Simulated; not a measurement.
C$_{2}$H$_{10}$AlNO: single-point calculation

- system: C$_{2}$H$_{10}$AlNO, SMILES [CH3][Al-]([CH3])([NH3+])[OH]
- method: RKS B3LYP-d3bjatm/cc-pVTZ-rifit

Some settings of this run were made unusual or wrong on purpose. The geometry comes from this level: PBE0-D4/def2-TZVP.

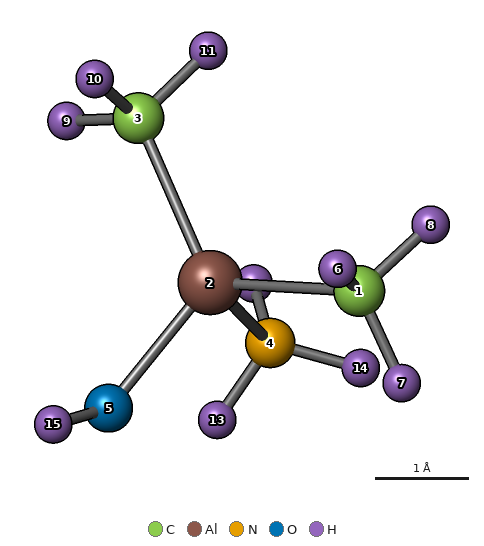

The structure (ball-and-stick view, seen at a tilt; atoms are numbered from 1 in the order of the input). Sticks mark near contacts. Bond lengths as drawn: Al–C 1.97 Å, Al–N 2.05 Å, Al–O 1.75 Å, C–H 1.10 Å, H–N 1.01 to 1.02 Å and H–O 0.95 Å.

### The input
```yaml
crystal:
  periodic: [false, false, false]
  atoms:
    - {symbol: C, position_ang: [-1.846489, 0.629768, 0.031218]}
    - {symbol: Al, position_ang: [0.107451, 0.363364, 0.014805]}
    - {symbol: C, position_ang: [0.972065, -0.264129, 1.672488]}
    - {symbol: N, position_ang: [0.387155, -1.180349, -1.307796]}
    - {symbol: O, position_ang: [1.046235, 1.392391, -1.037173]}
    - {symbol: H, position_ang: [-2.125234, 1.498742, 0.637929]}
    - {symbol: H, position_ang: [-2.258203, 0.807439, -0.968729]}
    - {symbol: H, position_ang: [-2.381672, -0.225271, 0.460828]}
    - {symbol: H, position_ang: [2.019093, -0.550414, 1.521739]}
    - {symbol: H, position_ang: [0.973886, 0.516619, 2.441499]}
    - {symbol: H, position_ang: [0.455476, -1.124488, 2.114068]}
    - {symbol: H, position_ang: [0.903851, -1.967230, -0.932570]}
    - {symbol: H, position_ang: [0.952116, -0.730093, -2.024207]}
    - {symbol: H, position_ang: [-0.464017, -1.526885, -1.734934]}
    - {symbol: H, position_ang: [1.236388, 2.309836, -0.859566]}
basis:
  gaussian: {orbitals: cc-pVTZ-rifit, final_grid: {core_spheres: 20, valence_spheres: 16, degree: 47}}
hamiltonian: {xc: {name: B3LYP}, dispersion: d3bjatm}
```

Command:
```bash
dft run in.yaml --threads 4 --pin off --events-out ev --progress --plain --max-ram 10444MiB
```

### Output
```
Functional definition: B3LYP
  name "B3LYP"
  cite "Stephens, Devlin, Chabalowski & Frisch, J. Phys. Chem. 98, 11623 (1994) doi:10.1021/j100096a001"
  cite "Becke, Phys. Rev. A 38, 3098 (1988) doi:10.1103/PhysRevA.38.3098"
  cite "Lee, Yang & Parr, Phys. Rev. B 37, 785 (1988) doi:10.1103/PhysRevB.37.785"
  cite "Vosko, Wilk & Nusair, Can. J. Phys. 58, 1200 (1980) doi:10.1139/p80-159"
  parameter a0 = 0.2
  parameter ax = 0.72
  parameter ac = 0.81
  exchange = (1 - a0 - ax)*slater_x + ax*b88_x + a0*exact_x
  correlation = (1 - ac)*vwn_rpa_c + ac*lyp_c
2017 factors; their error is unknown
mean field evaluation 1: about -12277.9650 eV, gradient 6.9e1 eV
mean field evaluation 2: about -12270.6993 eV, gradient 9.1e1 eV
mean field evaluation 4: about -12287.4545 eV, gradient 2.8e0 eV
mean field evaluation 8: about -12287.4713 eV, gradient 4.7e-2 eV
mean field evaluation 16: about -12287.4673 eV, gradient 4.9e-5 eV
mean field -12287.46730672 eV, -451.5560947776 hartree, gradient 4.9e-5 eV, S^2 0.000000; 0 other end points of the search recorded, 0 dependent functions left out
reference -12287.46756357 eV, -451.5561042164 hartree; 25, 25 occupied and 721, 721 virtual orbitals, 2017 factors
Total energy: -12287.95390882 eV, -451.5739770749 hartree
```

### Outcome

- outcome: converged
- total energy: −12287.9539 eV
- mean-field energy: −12287.4676 eV
- dispersion energy: −0.4863 eV
- SCF solution under orbital rotations: stable
- hardware: 4 threads of Arm Neoverse V1, 23 GiB of memory available, shared host
- wall time: 26 s (CPU time 90 s)
- peak memory: 2.9 GiB

### What went wrong

This input holds a deliberate fault: basis. The program still converged, but the numbers can't be taken as results for the intended system.
